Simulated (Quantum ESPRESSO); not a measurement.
# Bands of LiBr along high-symmetry lines

LiBr, cubic, space group Fm3̄m (No. 225), a = 5.501 Å. These bands were calculated in Quantum ESPRESSO with the PBE functional and spin–orbit coupling (a plane-wave cutoff of 1034 eV). Dots are the computed points. Zero is the top of the valence band.

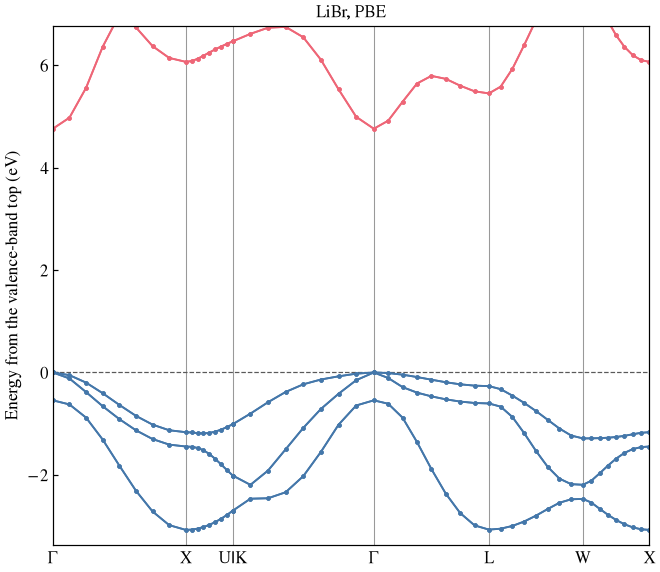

Both band edges lie at Γ on this path. The gap is 4.76 eV and direct on this path, to within 0.01 eV. The top valence bands (3 of them) reach down to −3.1 eV. Gaps from PBE tend to fall short of measured ones, often by a third or more.

```
point  highest filled (eV)  lowest empty (eV)  difference (eV)
    Γ                 0.00               4.76             4.76
    X                −1.17               6.07             7.23
    U                −1.01               6.47             7.48
    K                −1.01               6.47             7.48
    L                −0.27               5.45             5.72
    W                −1.29               7.83             9.12
```

Some of these levels lie outside the frame of the plot.

Measured cost of this study's runs, whether or not they are used above (Quantum ESPRESSO's pw.x, PBE, spin-orbit, LiBr, 2 atoms, cutoff 76 Ry), all on 4 MPI ranks of Arm Neoverse V1, shared host:

| run | k-mesh | wall time |
| --- | --- | --- |
| SCF | 6×6×6 | 18 s |
| bands at fixed density | – | 16 s |

Each time is that of one step. Some steps read the files of earlier runs, which need not all be listed here.

[This study's Quantum ESPRESSO runs used version 7.5.]
